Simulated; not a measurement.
# Charge state +1 of Ni_Al in Al2O3 (R-3c)

Aim: the structure, spin and electronic states of Ni_Al in Al2O3 (R-3c) with charge +1. The model is a cell of 80 host atoms with 1 Al taken out and 1 Ni put in.

Method: plane-wave PAW DFT, PBEsol; relaxation and single points of a defect supercell at fixed charge in a uniform background.

## 1. The starting structure

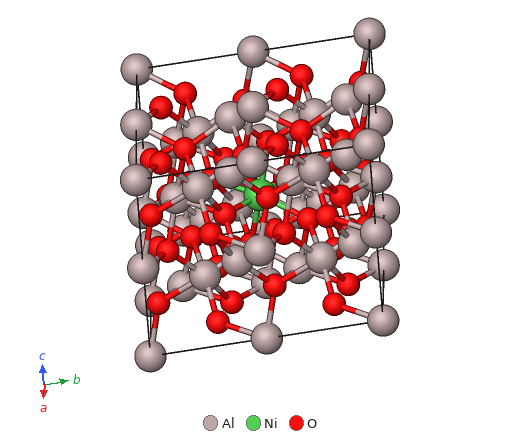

The cell as given, slightly off an axis (aluminium light grey, nickel green, oxygen red). Bonds to atoms that aren't drawn are left out. Some periodic images of atoms are drawn too.

The cell holds 80 atoms: 31 Al, 1 Ni and 48 O. Cell: a = 10.278 Å, b = 10.278 Å, c = 10.278 Å, α = 55.3°, β = 55.3°, γ = 55.3°. It derives from Al2O3 (space group R-3c). Nearest the centre at fractional (0.426, 0.426, 0.426): Ni2 at 0.00 Å, O49 at 1.86 Å, O20 at 1.86 Å, O26 at 1.86 Å, O47 at 1.97 Å, O25 at 1.97 Å, O18 at 1.97 Å, Al1 at 2.66 Å. The cell carries charge +1.

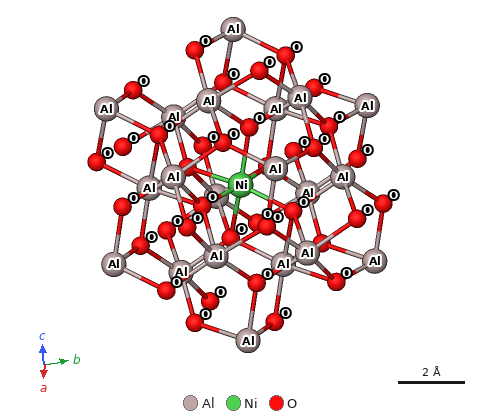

The atoms within 5 Å of the centre.

The host's dielectric constants go in as inputs: (3.29, 3.29, 3.26) for the electrons alone, (9.66, 9.66, 11.75) with the ions, from a response run on this crystal (DFPT, PBEsol) at that run's own cell.

The cell's shortest repeat is 9.5 Å.

## 2. Relaxing the atoms, PBEsol

Random displacements of about 0.05 Å break the site symmetry at the start, so that the relaxation can reach a distorted minimum if there is one. Forces are taken at one point at (¼, ¼, ¼). The cell holds 1 electron fewer than the neutral one, with a uniform background that keeps it neutral on the whole.

File qp1.relax/input.yaml:

```yaml
crystal:
  lattice:
    - [4.77330533, 2.75586912, 8.67524507]
    - [-4.77330533, 2.75586912, 8.67524507]
    - [0.0, -5.51173823, 8.67524507]
  atoms:
    - { symbol: Al, position: [0.3239766, 0.3239766, 0.3239766] }
    - { symbol: Ni, position: [0.4260234, 0.4260234, 0.4260234] }
    - { symbol: Al, position: [0.0739766, 0.0739766, 0.0739766] }
    - { symbol: Al, position: [0.1760234, 0.1760234, 0.1760234] }
    - { symbol: O, position: [0.22208415, 0.02791585, 0.375] }
    - { symbol: O, position: [0.47208415, 0.125, 0.27791585] }
    - { symbol: O, position: [0.02791585, 0.375, 0.22208415] }
    - { symbol: O, position: [0.375, 0.22208415, 0.02791585] }
    - { symbol: O, position: [0.125, 0.27791585, 0.47208415] }
    - { symbol: O, position: [0.27791585, 0.47208415, 0.125] }
    - { symbol: Al, position: [0.3239766, 0.3239766, 0.8239766] }
    - { symbol: Al, position: [0.4260234, 0.4260234, 0.9260234] }
    - { symbol: Al, position: [0.0739766, 0.0739766, 0.5739766] }
    - { symbol: Al, position: [0.1760234, 0.1760234, 0.6760234] }
    - { symbol: O, position: [0.22208415, 0.02791585, 0.875] }
    - { symbol: O, position: [0.47208415, 0.125, 0.77791585] }
    - { symbol: O, position: [0.02791585, 0.375, 0.72208415] }
    - { symbol: O, position: [0.375, 0.22208415, 0.52791585] }
    - { symbol: O, position: [0.125, 0.27791585, 0.97208415] }
    - { symbol: O, position: [0.27791585, 0.47208415, 0.625] }
    - { symbol: Al, position: [0.3239766, 0.8239766, 0.3239766] }
    - { symbol: Al, position: [0.4260234, 0.9260234, 0.4260234] }
    - { symbol: Al, position: [0.0739766, 0.5739766, 0.0739766] }
    - { symbol: Al, position: [0.1760234, 0.6760234, 0.1760234] }
    - { symbol: O, position: [0.22208415, 0.52791585, 0.375] }
    - { symbol: O, position: [0.47208415, 0.625, 0.27791585] }
    - { symbol: O, position: [0.02791585, 0.875, 0.22208415] }
    - { symbol: O, position: [0.375, 0.72208415, 0.02791585] }
    - { symbol: O, position: [0.125, 0.77791585, 0.47208415] }
    - { symbol: O, position: [0.27791585, 0.97208415, 0.125] }
    - { symbol: Al, position: [0.3239766, 0.8239766, 0.8239766] }
    - { symbol: Al, position: [0.4260234, 0.9260234, 0.9260234] }
    - { symbol: Al, position: [0.0739766, 0.5739766, 0.5739766] }
    - { symbol: Al, position: [0.1760234, 0.6760234, 0.6760234] }
    - { symbol: O, position: [0.22208415, 0.52791585, 0.875] }
    - { symbol: O, position: [0.47208415, 0.625, 0.77791585] }
    - { symbol: O, position: [0.02791585, 0.875, 0.72208415] }
    - { symbol: O, position: [0.375, 0.72208415, 0.52791585] }
    - { symbol: O, position: [0.125, 0.77791585, 0.97208415] }
    - { symbol: O, position: [0.27791585, 0.97208415, 0.625] }
    - { symbol: Al, position: [0.8239766, 0.3239766, 0.3239766] }
    - { symbol: Al, position: [0.9260234, 0.4260234, 0.4260234] }
    - { symbol: Al, position: [0.5739766, 0.0739766, 0.0739766] }
    - { symbol: Al, position: [0.6760234, 0.1760234, 0.1760234] }
    - { symbol: O, position: [0.72208415, 0.02791585, 0.375] }
    - { symbol: O, position: [0.97208415, 0.125, 0.27791585] }
    - { symbol: O, position: [0.52791585, 0.375, 0.22208415] }
    - { symbol: O, position: [0.875, 0.22208415, 0.02791585] }
    - { symbol: O, position: [0.625, 0.27791585, 0.47208415] }
    - { symbol: O, position: [0.77791585, 0.47208415, 0.125] }
    - { symbol: Al, position: [0.8239766, 0.3239766, 0.8239766] }
    - { symbol: Al, position: [0.9260234, 0.4260234, 0.9260234] }
    - { symbol: Al, position: [0.5739766, 0.0739766, 0.5739766] }
    - { symbol: Al, position: [0.6760234, 0.1760234, 0.6760234] }
    - { symbol: O, position: [0.72208415, 0.02791585, 0.875] }
    - { symbol: O, position: [0.97208415, 0.125, 0.77791585] }
    - { symbol: O, position: [0.52791585, 0.375, 0.72208415] }
    - { symbol: O, position: [0.875, 0.22208415, 0.52791585] }
    - { symbol: O, position: [0.625, 0.27791585, 0.97208415] }
    - { symbol: O, position: [0.77791585, 0.47208415, 0.625] }
    - { symbol: Al, position: [0.8239766, 0.8239766, 0.3239766] }
    - { symbol: Al, position: [0.9260234, 0.9260234, 0.4260234] }
    - { symbol: Al, position: [0.5739766, 0.5739766, 0.0739766] }
    - { symbol: Al, position: [0.6760234, 0.6760234, 0.1760234] }
    - { symbol: O, position: [0.72208415, 0.52791585, 0.375] }
    - { symbol: O, position: [0.97208415, 0.625, 0.27791585] }
    - { symbol: O, position: [0.52791585, 0.875, 0.22208415] }
    - { symbol: O, position: [0.875, 0.72208415, 0.02791585] }
    - { symbol: O, position: [0.625, 0.77791585, 0.47208415] }
    - { symbol: O, position: [0.77791585, 0.97208415, 0.125] }
    - { symbol: Al, position: [0.8239766, 0.8239766, 0.8239766] }
    - { symbol: Al, position: [0.9260234, 0.9260234, 0.9260234] }
    - { symbol: Al, position: [0.5739766, 0.5739766, 0.5739766] }
    - { symbol: Al, position: [0.6760234, 0.6760234, 0.6760234] }
    - { symbol: O, position: [0.72208415, 0.52791585, 0.875] }
    - { symbol: O, position: [0.97208415, 0.625, 0.77791585] }
    - { symbol: O, position: [0.52791585, 0.875, 0.72208415] }
    - { symbol: O, position: [0.875, 0.72208415, 0.52791585] }
    - { symbol: O, position: [0.625, 0.77791585, 0.97208415] }
    - { symbol: O, position: [0.77791585, 0.97208415, 0.625] }
  host:
    repeats: [2, 2, 2]
    atoms:
      - { symbol: Al, position: [0.6479532, 0.6479532, 0.6479532] }
      - { symbol: Al, position: [0.8520468, 0.8520468, 0.8520468] }
      # ... 8 more atoms of the perfect host
total_charge: 1
basis:
  ecutwfc: 420
  xc_grid: 2
hamiltonian:
  xc: pbesol
  pseudopotentials: { kind: paw, paw: { folder: soft_1 }, xc_functional: pbe }
kpoints:
  mp_grid: { grid: [1, 1, 1], shift: [0.25, 0.25, 0.25] }
scf:
  occupations: { method: fixed }
  max_iter: 80
output:
  forces: true
  charged_corrections:
    epsilon: [3.29, 3.29, 3.26]
    static_epsilon: [9.66, 9.66, 11.75]
    defect_position: [0.426023, 0.426023, 0.426023]
relax:
  f_tol: 0.02
  max_steps: 80
  random_displacement: { amplitude: 0.05, seed: 1793 }
checkpoint:
  write: "../qp1.relax.run"
  compress: false
  write_wavefunctions: true
  write_every: 100000
```

Launch:

```sh
> dft run input.yaml --threads 4 --pin off --max-ram 15073MiB --backend cpu --events-out ev --progress --plain --runs-dir out
```

Numbers of over 12 decimals in the logs are rounded to 6 here.

The program printed:

```text
[... repeated set-up lines and file paths are left out, and long positions are rounded to six places ...]
Engine: dft, aarch64-unknown-linux-gnu
Pseudopotentials: kind: paw
Pseudopotential: Al, paw, valence charge 3, recommended cutoff 420 eV (normal), soft_1/Al.paw
Pseudopotential: Ni, paw, valence charge 18, recommended cutoff 420 eV (normal), soft_1/Ni.paw
Pseudopotential: O, paw, valence charge 6, recommended cutoff 420 eV (normal), soft_1/O.paw
Functional definition: PBEsol
  exchange = pbesol_x
  correlation = pbesol_c
Crystal: 80 atoms, lattice volume = 684.717 Å³
Basis set: ecut = 420 eV, 13355 PW (Γ), exchange–correlation on 144×144×144 points (8 copies of the dense FFT grid, shifted against one another)
Bands: 279, of which v1, the nominal top of the filled ones, is band 199 counted from 1 (198 counted from 0)
Symmetry: 1 space group operations
k-points: 1
Non-local potential: Al, projectors of the file, l = 0: 2, l = 1: 2, l = 2: 1
Non-local potential: Ni, projectors of the file, l = 0: 3, l = 1: 2, l = 2: 3, l = 3: 1
Non-local potential: O, projectors of the file, l = 0: 2, l = 1: 2, l = 2: 1
PAW form: soft (Blöchl's): semilocal exchange-correlation on the pseudo side does not see the compensation charge
PAW frozen core: Al, regenerated for the run's functional, and the local potential with it (the file was generated under x = pbe(κ = 0.804, μ = 0.219515), c = pbe(β = 0.066725))
PAW frozen core: Ni, regenerated for the run's functional, and the local potential with it (the file was generated under x = pbe(κ = 0.804, μ = 0.219515), c = pbe(β = 0.066725))
PAW frozen core: O, regenerated for the run's functional, and the local potential with it (the file was generated under x = pbe(κ = 0.804, μ = 0.219515), c = pbe(β = 0.066725))
PAW one-centre angular grid: Al, 110 points (default); XC on 64 Gauss nodes
PAW one-centre angular grid: Ni, 590 points (default); XC on 64 Gauss nodes
PAW one-centre angular grid: O, 110 points (default); XC on 64 Gauss nodes
Initial density: superposition of atomic densities (chi_scale 0.1, normalization cell, long waves kept (reshape's long-wave potential 0.53 eV rms))
Initial wavefunctions: pseudopotential atomic-orbital guess
Functional: x = pbesol(κ = 0.804, μ = 0.123457), c = pbesol(β = 0.046)
SCF iter   1: F=—  HF=-49162.627021 eV  |F-HF|=—  |Δ(HF+E_count)|=         —  Δρ=1.82e-1  dr2=2.46e2  ethr=3.10e-3  ⟨swp⟩=4.0  Hψ=834  notcnv=0  defer=78
preconditioner: auto → Resta (q_TF=auto, 2.492 Å⁻¹)  ε∞=3.4  [insulator: Δε(μ)=0.064 eV  Ē_g=18.251 eV  n_scr=174 (ndim 8)  ℏωp=28.0 eV  f_vac=0.000  ε∞_Penn≈3.4]
SCF iter   2: F=—  HF=-49148.099757 eV  |F-HF|=—  |Δ(HF+E_count)|=    1.45e1  Δρ=2.88e-1  dr2=5.16e2  ethr=3.10e-3  ⟨swp⟩=10.0  Hψ=1010  notcnv=0  defer=78  recentre
SCF iter   3: F=—  HF=-49127.629699 eV  |F-HF|=—  |Δ(HF+E_count)|=    2.05e1  Δρ=1.25e-1  dr2=1.16e2  ethr=3.10e-3  ⟨swp⟩=4.0  Hψ=833  notcnv=0  defer=78
SCF iter   4: F=—  HF=-49114.043127 eV  |F-HF|=—  |Δ(HF+E_count)|=    1.36e1  Δρ=4.04e-2  dr2=7.45e0  ethr=3.10e-3  ⟨swp⟩=3.0  Hψ=490  notcnv=0  defer=78
SCF iter   5: F=—  HF=-49112.429099 eV  |F-HF|=—  |Δ(HF+E_count)|=    1.61e0  Δρ=2.74e-2  dr2=2.61e0  ethr=1.87e-3  ⟨swp⟩=2.0  Hψ=289  notcnv=0  defer=78
SCF iter   6: F=—  HF=-49111.976668 eV  |F-HF|=—  |Δ(HF+E_count)|=   4.52e-1  Δρ=8.77e-3  dr2=5.04e-1  ethr=6.56e-4  ⟨swp⟩=3.0  Hψ=406  notcnv=0  defer=78
SCF iter   7: F=—  HF=-49111.990732 eV  |F-HF|=—  |Δ(HF+E_count)|=   1.41e-2  Δρ=1.01e-2  dr2=6.28e-1  ethr=1.27e-4  ⟨swp⟩=2.0  Hψ=289  notcnv=0  defer=78
SCF iter   8: F=—  HF=-49111.945700 eV  |F-HF|=—  |Δ(HF+E_count)|=   4.50e-2  Δρ=2.15e-3  dr2=4.78e-2  ethr=1.27e-4  ⟨swp⟩=3.0  Hψ=207  notcnv=0  defer=78
SCF iter   9: F=—  HF=-49111.937068 eV  |F-HF|=—  |Δ(HF+E_count)|=   8.63e-3  Δρ=1.25e-3  dr2=1.36e-2  ethr=1.20e-5  ⟨swp⟩=3.0  Hψ=404  notcnv=0  defer=78
SCF iter  10: F=—  HF=-49111.933821 eV  |F-HF|=—  |Δ(HF+E_count)|=   3.25e-3  Δρ=8.21e-4  dr2=4.12e-3  ethr=3.41e-6  ⟨swp⟩=3.0  Hψ=345  notcnv=0  defer=78
SCF iter  11: F=—  HF=-49111.933793 eV  |F-HF|=—  |Δ(HF+E_count)|=   2.80e-5  Δρ=5.67e-4  dr2=1.81e-3  ethr=1.04e-6  ⟨swp⟩=2.0  Hψ=479  notcnv=0  defer=78
SCF iter  12: F=—  HF=-49111.933590 eV  |F-HF|=—  |Δ(HF+E_count)|=   2.03e-4  Δρ=1.05e-4  dr2=6.64e-5  ethr=4.55e-7  ⟨swp⟩=2.0  Hψ=212  notcnv=0  defer=78
SCF iter  13: F=—  HF=-49111.933577 eV  |F-HF|=—  |Δ(HF+E_count)|=   1.23e-5  Δρ=4.36e-5  dr2=1.15e-5  ethr=1.67e-8  ⟨swp⟩=2.0  Hψ=370  notcnv=0  defer=78
SCF iter  14: F=-49111.933574 eV  HF=-49111.933576 eV  |F-HF|=1.86e-6  |Δ(HF+E_count)|=   1.83e-6  Δρ=2.18e-5  dr2=2.76e-6  ethr=2.51e-9  ⟨swp⟩=4.0  Hψ=699  notcnv=0
SCF 1 converged in 14 iterations: F = -49111.933574 eV  dr2 = 2.76e-6
  greatest PAW one-centre occupation: 1.000 electrons in one spin orbital (limit 2), on the Ni atom at site 1 (counted from 0), in its partial waves of l = 0
relax step   1: F+E_penalty+E_count = -49111.93357372 eV  Δ(F+E_penalty+E_count) = +0.000e0 eV  max|allowed force component| = 2.000e0 eV/Å  Δτ_max = 0.0000 Å  (14 SCF iters, dr2 threshold 1.00e-5 eV, accepted)
[... the SCF cycles and remarks between the steps are left out from here to the last step ...]
relax step   2: F+E_penalty+E_count = -49113.33766764 eV  Δ(F+E_penalty+E_count) = -1.404e0 eV  max|allowed force component| = 1.145e0 eV/Å  Δτ_max = 0.0571 Å  (7 SCF iters, dr2 threshold 1.00e-4 eV, accepted)
relax step   3: F+E_penalty+E_count = -49114.16814412 eV  Δ(F+E_penalty+E_count) = -8.305e-1 eV  max|allowed force component| = 1.425e-1 eV/Å  Δτ_max = 0.0718 Å  (7 SCF iters, dr2 threshold 8.19e-5 eV, accepted)
relax step   4: F+E_penalty+E_count = -49114.17695992 eV  Δ(F+E_penalty+E_count) = -8.816e-3 eV  max|allowed force component| = 4.730e-2 eV/Å  Δτ_max = 0.0115 Å  (7 SCF iters, dr2 threshold 1.27e-6 eV, accepted)
SCF iter   1: F=—  HF=-49114.177102 eV  |F-HF|=—  |Δ(HF+E_count)|=         —  Δρ=1.92e-4  dr2=2.63e-4  ethr=6.92e-7  ⟨swp⟩=4.0  Hψ=543  notcnv=0  defer=78
SCF iter   2: F=—  HF=-49114.177020 eV  |F-HF|=—  |Δ(HF+E_count)|=   8.21e-5  Δρ=1.04e-4  dr2=8.44e-5  ethr=6.60e-8  ⟨swp⟩=2.0  Hψ=485  notcnv=0  defer=76
SCF iter   3: F=—  HF=-49114.177549 eV  |F-HF|=—  |Δ(HF+E_count)|=   5.29e-4  Δρ=2.66e-4  dr2=3.58e-4  ethr=2.12e-8  ⟨swp⟩=2.0  Hψ=404  notcnv=0  defer=76
SCF iter   4: F=—  HF=-49114.177517 eV  |F-HF|=—  |Δ(HF+E_count)|=   3.27e-5  Δρ=9.94e-5  dr2=5.08e-5  ethr=2.12e-8  ⟨swp⟩=2.0  Hψ=404  notcnv=0  defer=76
SCF iter   5: F=—  HF=-49114.177511 eV  |F-HF|=—  |Δ(HF+E_count)|=   5.85e-6  Δρ=1.37e-5  dr2=1.08e-6  ethr=1.28e-8  ⟨swp⟩=2.0  Hψ=399  notcnv=0  defer=76
SCF iter   6: F=—  HF=-49114.177511 eV  |F-HF|=—  |Δ(HF+E_count)|=   1.71e-7  Δρ=6.20e-6  dr2=2.08e-7  ethr=2.71e-10  ⟨swp⟩=2.0  Hψ=315  notcnv=0  defer=76
SCF iter   7: F=-49114.177511 eV  HF=-49114.177511 eV  |F-HF|=6.98e-9  |Δ(HF+E_count)|=   3.10e-8  Δρ=1.93e-6  dr2=1.73e-8  ethr=2.51e-11  ⟨swp⟩=4.0  Hψ=706  notcnv=0
SCF 5 converged in 7 iterations: F = -49114.177511 eV  dr2 = 1.73e-8
relax step   5: F+E_penalty+E_count = -49114.17751053 eV  Δ(F+E_penalty+E_count) = -5.506e-4 eV  max|allowed force component| = 6.405e-3 eV/Å  Δτ_max = 0.0025 Å  (7 SCF iters, accepted)
NSCF: frozen V_eff on 1 k-points
the band table was solved once a step of the walk had ended and its energy, with any forces and stress, was formed, with the checks that follow a solve (1437 applications of the Hamiltonian). They found nothing against the state; [...]
SCF converged after 7 iterations
Free energy (F): -49114.177511 eV
Harris-Foulkes:  -49114.177511 eV  (|F-HF|=6.98e-9)
Internal energy: -49114.177511 eV  (E = F + TS)
E sigma→0 (E₀):  -49114.177511 eV
Fermi energy:    7.579340 eV
--- Per-component energies (eV) ---
  E_band       = -12.691445
  E_kinetic    = 9373.550870
  E_local      = -21164.178265  (includes V_loc(G=0)·N_el)
  E_nonlocal   = 2694.923988
  E_hartree    = 8693.269507
  E_xc         = -4739.900017
  E_vxc        = -5511.065397  (∫ρ·V_xc dr)
  E_paw        = -23328.516036  (= ΣΔE_a)
  E_vpaw       = -2792.492448  (= ΣTr[D̂ρ^β])
  E_aug_tail   = 0.038726  (compensation charges beyond the density's cutoff)
  E_ewald      = -20645.850703
  E_core_change = 2.484420  (= ΣΔE_core)
  E_smearing   = -0.000000  (= −TS)
  E_closure    = 0.000000  (closes the sum)
  E_deformation_potential = 18.628271  (in the stress; not in F)
  Σ components = -49114.177511   (vs F -49114.177511, Δ=0.00e0)
--- Forces (eV/Å), atoms counted from 1 ---
  atom   1  Al     0.00039565     0.00108534     0.00402083
  atom   2  Ni    -0.00008287     0.00066047     0.00640509
  [... 15 atoms left out ...]
  atom  18  O      0.00094883    -0.00102484     0.00098251
  [... 1 atom left out ...]
  atom  20  O     -0.00022959    -0.00119049    -0.00527594
  [... 4 atoms left out ...]
  atom  25  O     -0.00237188    -0.00119371    -0.00040817
  atom  26  O      0.00005955     0.00088201    -0.00386911
  [... 20 atoms left out ...]
  atom  47  O      0.00039709     0.00088466     0.00011583
  [... 1 atom left out ...]
  atom  49  O      0.00160707     0.00007156    -0.00481925
  [... 3 atoms left out ...]
  atom  53  Al     0.00089428    -0.00042966     0.00144850
  [... 9 atoms left out ...]
  atom  63  Al     0.00019606     0.00141283     0.00068576
  [... 17 atoms left out ...]
  max |Σ_I F_I| component: 4.25e-5 eV/Å
--- Charged-cell corrections in eV (Makov–Payne, q = +1.000 e, ε = [9.660, 9.660, 11.750]) ---
  F (periodic)     = -49114.177511  (uncorrected; the corrections below are reported, never added to it)
  E_corr1          = +0.228800  (monopole, q²α_M/2ε̄L, of the cell on which ε is isotropic)
  F Makov-Payne    = -49113.948711  (F + E_corr1; no measured alignment; for a localised charge, not one spread in a band: unchecked)
  no potential alignment in this run, which stands beside a crystal: run the host's input off dft write-host-input, and read the two finished runs by dft place-levels (neither reads a slab, a wire or a sheet, whose cell leaves a vacuum)
--- Band table (eV) ---
  k-point 0: bands = ["-96.0058", "-56.5079", "-56.5079", "-56.4885", [... 271 left out ...] "20.5011", "20.5562", "20.7368", "20.7596"]
--- Relaxed structure (5 steps of the walk, 5 accepted, 0 SCFs on fresh bases) ---
  F+E_penalty+E_count = -49114.17751053 eV   max|allowed force component| = 6.405e-3 eV/Å
  atoms:
    - { symbol: Al, position: [0.321078, 0.321298, 0.321206] }
    - { symbol: Ni, position: [0.421685, 0.421908, 0.421804] }
    [... 15 atoms left out ...]
    - { symbol: O, position: [0.376169, 0.222119, 0.525038] }
    [... 1 atom left out ...]
    - { symbol: O, position: [0.277416, 0.469204, 0.623476] }
    [... 4 atoms left out ...]
    - { symbol: O, position: [0.221911, 0.525147, 0.376283] }
    - { symbol: O, position: [0.468960, 0.623587, 0.277534] }
    [... 20 atoms left out ...]
    - { symbol: O, position: [0.524928, 0.376391, 0.222018] }
    [... 1 atom left out ...]
    - { symbol: O, position: [0.623356, 0.277647, 0.469087] }
    [... 3 atoms left out ...]
    - { symbol: Al, position: [0.576048, 0.072081, 0.574628] }
    [... 9 atoms left out ...]
    - { symbol: Al, position: [0.574512, 0.576271, 0.071983] }
    [... 17 atoms left out ...]
```

Run time: 63 s. Hardware: 4 threads of Arm Neoverse V1, shared host; peak memory 1.4 GiB; 3.9 min of CPU time.

[end of part 1 of 2]

[Logs are printed without paths, hosts, clocks, repeated set-up lines and the standing remarks that a program may print on its own settings, such as how far it seeks lower states.]

[Hosts, paths, dates, database ids (printed as entryN), source tags and the programs' standing remarks are cut or masked in the printed files.]

[A defect's name tells the site on which it was built; relaxed atoms can leave that site.]

[For some hosts the program warned that the k-mesh of the response run may be too coarse for force constants and the static dielectric constant; such warnings are not shown here.]
